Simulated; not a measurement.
# SbH₂+ (triplet): one geometry, many settings at angle H2–Sb1–H3 = 91.1°

What do other methods and options give for SbH₂+ (triplet) at this geometry, and how long do they take?

Computed with an electronic-structure code, Gaussian basis. Level: the settings change from run to run.

16 further runs of the same task are left out: 12 that didn't finish, 4 set aside as unsound or not needed.

## Step 1: The geometry

The geometry derives from a PBE0/def2-TZVP stationary point (not a proven minimum). One angle is set to the value named; bond lengths are kept. No spin-orbit coupling is included. Elements past krypton take def2 core potentials.

3 atoms, charge 1, spin multiplicity 3.

Atoms are counted from 1 here; the program's logs count them from 0.

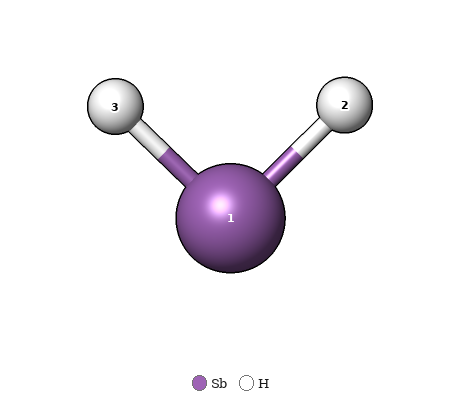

The geometry (antimony purple, hydrogen white); atoms are numbered from 1 in the order of the file.

## Step 2: BCCD(T) on ROHF/def2-mTZVP

File in.yaml:

```yaml
crystal:
  periodic: [false, false, false]
  atoms:
    - {symbol: Sb, position_ang: [0.000000, -0.019283, 0.000000]}
    - {symbol: H, position_ang: [0.000000, 1.164716, -1.206951]}
    - {symbol: H, position_ang: [0.000000, 1.164716, 1.206951]}
basis:
  gaussian: {orbitals: def2-mTZVP, fitting: {mean_field: def2-universal-jkfit}}
total_charge: 1
magnetization: {spin_polarized: false, initial_magnetization: 2}
correlation: {method: bccd_t, electrons: valence}
scf: {omitted_lower_state_checks: [cluster_reference]}
output: {forces: true}
```

Started as:

```
> dft run in.yaml --threads 1 --pin off --events-out ev --progress --plain --max-ram 2393MiB
```

Log, cut to the lines that bear on the results:

```text
Functional definition: HF
  name "HF"
  cite "Fock, Z. Phys. 61, 126 (1930) doi:10.1007/BF01340294"
  parent pbe
[...]
254 factors; integrals over basis functions are off by at most 6.9e-1 eV
[...]
mean field -6532.07372779 eV, -240.0492818978 hartree, gradient 6.7e-7 eV, S^2 2.000000; 0 other end points of the search recorded, 0 dependent functions left out
4 core orbitals not correlated: weight in the atoms' cores, before any rotation towards them, 1.000 or more for the frozen orbitals, at most 0.000 for the correlated occupied ones
reference -6532.07372779 eV, -240.0492818978 hartree; 9, 7 occupied and 29, 31 virtual orbitals, 254 factors
second order -3.07510664 eV of doubles, -0.05290259 eV of singles
cycle   1  -3.48080321 eV  change   -3.5e-1 eV  update   6.3e-2
[...]
cycle  11  -3.70068898 eV  change    3.0e-6 eV  update   1.5e-6
perturbative correction -0.10240963 eV, -0.0037634846 hartree
[...]
Total energy: -6535.87682641 eV, -240.1890431941 hartree
Atom 0 at     0.000000    -0.019283     0.000000 Å, force    -0.000000     0.710719     0.000000 eV/Å
Atom 1 at     0.000000     1.164716    -1.206951 Å, force     0.000000    -0.355360    -0.994578 eV/Å
Atom 2 at     0.000000     1.164716     1.206951 Å, force     0.000000    -0.355360     0.994578 eV/Å
Dipole moment:    -0.000000     0.046532    -0.000000 e Å
Checks for a lower state left out: cluster_reference
```

Run time: 4.4 s. Hardware: 1 thread of Arm Neoverse V1, shared host.

From the report: correlation -3.8031 eV; largest double amplitude 0.06.

## Step 3: CCSDT(Q) on UHF/def2-SVPD

File in.yaml:

```yaml
crystal:
  periodic: [false, false, false]
  atoms:
    - {symbol: Sb, position_ang: [0.000000, -0.019283, 0.000000]}
    - {symbol: H, position_ang: [0.000000, 1.164716, -1.206951]}
    - {symbol: H, position_ang: [0.000000, 1.164716, 1.206951]}
basis:
  gaussian: {orbitals: def2-SVPD}
total_charge: 1
magnetization: {spin_polarized: true, initial_magnetization: 2}
correlation: {method: ccsdt_q, electrons: outside_noble_gas}
scf: {lower_state_search: off}
```

Launched as before.

Log, cut to the lines that bear on the results:

```text
Functional definition: HF
  name "HF"
  cite "Fock, Z. Phys. 61, 126 (1930) doi:10.1007/BF01340294"
  parent pbe
[...]
993 factors; integrals over basis functions are off by at most 2.2e-7 eV
[...]
mean field -6532.20872098 eV, -240.0542428060 hartree, gradient 2.4e-6 eV, S^2 2.007303; 0 other end points of the search recorded, 0 dependent functions left out
9 core orbitals not correlated: weight in the atoms' cores, before any rotation towards them, 0.999 or more for the frozen orbitals, at most 0.000 for the correlated occupied ones
reference -6532.20872098 eV, -240.0542428060 hartree; 4, 2 occupied and 35, 37 virtual orbitals, 993 factors
second order -1.88662895 eV of doubles, -0.00000000 eV of singles
cycle   1  -2.28490494 eV  change   -4.0e-1 eV  update   5.9e-2
[...]
cycle  14  -2.56071093 eV  change    5.9e-7 eV  update   2.8e-7
perturbative correction -0.00109227 eV, -0.0000401402 hartree
Total energy: -6534.77052419 eV, -240.1483873373 hartree
Checks for a lower state left out: stability, starts, cluster_reference, orbital_swaps, neighbouring_geometries, increment
```

Wall time 11 s (1 thread of Arm Neoverse V1, shared host).

From the report: ⟨S²⟩ of the determinant 2.007 (pure triplet: 2.00); correlation -2.5618 eV; T1 0.018; largest double amplitude 0.06.

## Step 4: BCCD(T)/def2-SVP

File in.yaml:

```yaml
crystal:
  periodic: [false, false, false]
  atoms:
    - {symbol: Sb, position_ang: [0.000000, -0.019283, 0.000000]}
    - {symbol: H, position_ang: [0.000000, 1.164716, -1.206951]}
    - {symbol: H, position_ang: [0.000000, 1.164716, 1.206951]}
basis:
  gaussian: {orbitals: def2-SVP}
total_charge: 1
magnetization: {spin_polarized: false, initial_magnetization: 2}
hamiltonian: {xc: {name: PBE0}}
correlation: {method: bccd_t, electrons: all}
output: {forces: true}
```

Launched as before.

Log, cut to the lines that bear on the results:

```text
Functional definition: PBE0
  name "PBE0"
  cite "Adamo & Barone, J. Chem. Phys. 110, 6158 (1999) doi:10.1063/1.478522"
  cite "Perdew, Burke & Ernzerhof, Phys. Rev. Lett. 77, 3865 (1996) doi:10.1103/PhysRevLett.77.3865"
  parent pbe
[...]
436 factors; integrals over basis functions are off by at most 5.4e-4 eV
[...]
mean field -6558.88546839 eV, -241.0345951911 hartree, gradient 9.7e-7 eV, S^2 2.000000; 0 other end points of the search recorded, 0 dependent functions left out
[...]
reference -6531.84737147 eV, -240.0409634563 hartree; 13, 11 occupied and 23, 25 virtual orbitals, 436 factors
second order -2.98845632 eV of doubles, -0.22902844 eV of singles
cycle   1  -3.52922377 eV  change   -3.1e-1 eV  update   5.1e-2
[...]
cycle  11  -3.68583596 eV  change    9.0e-7 eV  update   8.1e-7
perturbative correction -0.08820896 eV, -0.0032416193 hartree
[...]
Total energy: -6535.62141639 eV, -240.1796570489 hartree
Atom 0 at     0.000000    -0.019283     0.000000 Å, force    -0.000000     1.137000    -0.000000 eV/Å
Atom 1 at     0.000000     1.164716    -1.206951 Å, force     0.000000    -0.568500    -0.814976 eV/Å
Atom 2 at     0.000000     1.164716     1.206951 Å, force     0.000000    -0.568500     0.814976 eV/Å
Dipole moment:    -0.000000     0.031566    -0.000000 e Å
```

Run time: 9 s. Hardware: 1 thread of Arm Neoverse V1, shared host.

From the report: correlation -3.7740 eV; largest double amplitude 0.06.

## Step 5: CCSDT(Q) on UHF/def2-mTZVP

File in.yaml:

```yaml
crystal:
  periodic: [false, false, false]
  atoms:
    - {symbol: Sb, position_ang: [0.000000, -0.019283, 0.000000]}
    - {symbol: H, position_ang: [0.000000, 1.164716, -1.206951]}
    - {symbol: H, position_ang: [0.000000, 1.164716, 1.206951]}
basis:
  gaussian: {orbitals: def2-mTZVP}
total_charge: 1
magnetization: {spin_polarized: true, initial_magnetization: 2}
correlation: {method: ccsdt_q, electrons: outside_noble_gas, diis_vectors: 1}
scf: {lower_state_search: off}
output: {forces: true}
```

Same command.

Log:

```text
Functional definition: HF
  name "HF"
  cite "Fock, Z. Phys. 61, 126 (1930) doi:10.1007/BF01340294"
  parent pbe
  exchange = exact_x
  correlation = 0
these checks for a lower state are left out or cut short: starts, cluster_reference, orbital_swaps, neighbouring_geometries, increment
845 factors; integrals over basis functions are off by at most 1.4e-7 eV
mean field evaluation 1: about -6531.6347 eV, gradient 6.9e0 eV
mean field evaluation 2: about -6531.6370 eV, gradient 6.9e0 eV
mean field evaluation 4: about -6532.1388 eV, gradient 8.3e-1 eV
mean field evaluation 8: about -6532.1520 eV, gradient 2.7e-3 eV
mean field -6532.15201821 eV, -240.0521590174 hartree, gradient 2.9e-6 eV, S^2 2.006550; 0 other end points of the search recorded, 0 dependent functions left out
9 core orbitals not correlated: weight in the atoms' cores, before any rotation towards them, 0.999 or more for the frozen orbitals, at most 0.000 for the correlated occupied ones
reference -6532.15201821 eV, -240.0521590174 hartree; 4, 2 occupied and 29, 31 virtual orbitals, 845 factors
second order -1.63548020 eV of doubles, -0.00000000 eV of singles
cycle   1  -2.00687178 eV  change   -3.7e-1 eV  update   6.2e-2
cycle   2  -2.27202159 eV  change   -2.7e-1 eV  update   3.1e-2
cycle   3  -2.29728875 eV  change   -2.5e-2 eV  update   9.5e-3
cycle   4  -2.30524052 eV  change   -8.0e-3 eV  update   4.6e-3
cycle   5  -2.30402508 eV  change    1.2e-3 eV  update   2.0e-3
cycle   6  -2.30298715 eV  change    1.0e-3 eV  update   9.8e-4
cycle   7  -2.30203620 eV  change    9.5e-4 eV  update   4.5e-4
cycle   8  -2.30173713 eV  change    3.0e-4 eV  update   2.1e-4
cycle   9  -2.30148447 eV  change    2.5e-4 eV  update   1.1e-4
cycle  10  -2.30139889 eV  change    8.6e-5 eV  update   6.0e-5
cycle  11  -2.30133580 eV  change    6.3e-5 eV  update   3.7e-5
cycle  12  -2.30132211 eV  change    1.4e-5 eV  update   2.0e-5
cycle  13  -2.30132262 eV  change   -5.1e-7 eV  update   1.1e-5
cycle  14  -2.30132912 eV  change   -6.5e-6 eV  update   6.2e-6
cycle  15  -2.30133322 eV  change   -4.1e-6 eV  update   3.4e-6
cycle  16  -2.30133655 eV  change   -3.3e-6 eV  update   2.0e-6
cycle  17  -2.30133782 eV  change   -1.3e-6 eV  update   1.1e-6
cycle  18  -2.30133849 eV  change   -6.7e-7 eV  update   6.9e-7
perturbative correction -0.00063987 eV, -0.0000235150 hartree
the calculation of the forces begins
Total energy: -6534.45399657 eV, -240.1367551619 hartree
Atom 0 at     0.000000    -0.019283     0.000000 Å, force     0.000000     0.604683    -0.000000 eV/Å
Atom 1 at     0.000000     1.164716    -1.206951 Å, force    -0.000000    -0.302342    -1.039759 eV/Å
Atom 2 at     0.000000     1.164716     1.206951 Å, force    -0.000000    -0.302342     1.039759 eV/Å
Dipole moment:    -0.000000     0.037438    -0.000000 e Å
Checks for a lower state left out: starts, cluster_reference, orbital_swaps, neighbouring_geometries, increment
```

Run time: 27 s. Hardware: 1 thread of Arm Neoverse V1, shared host; peak memory 0.49 GiB.

From the report: ⟨S²⟩ of the determinant 2.007 (pure triplet: 2.00); correlation -2.3020 eV; T1 0.019; largest double amplitude 0.06.

## Step 6: The runs in one table

| level | correlated | functions | energy (eV) | time |
| --- | --- | --- | --- | --- |
| BCCD(T) on ROHF/def2-mTZVP | valence | 42 | -6535.8768 | 4.4 s |
| CCSDT(Q) on UHF/def2-SVPD | outside noble gas | 48 | -6534.7705 | 11 s |
| BCCD(T)/def2-SVP (on PBE0 orbitals) | all | 36 | -6535.6214 | 9 s |
| CCSDT(Q) on UHF/def2-mTZVP | outside noble gas | 42 | -6534.4540 | 27 s |

## Step 7: What came out

```
quantity                              value
    runs                                  4
quickest  BCCD(T) on ROHF/def2-mTZVP, 4.4 s
 slowest   CCSDT(Q) on UHF/def2-mTZVP, 27 s
```

In words: Total energies in different bases, with other cores or another treatment of relativity can't be set against each other. CCSDT(Q) on UHF/def2-mTZVP took 6 times as long as BCCD(T) on ROHF/def2-mTZVP; the jobs differ in more than the method.
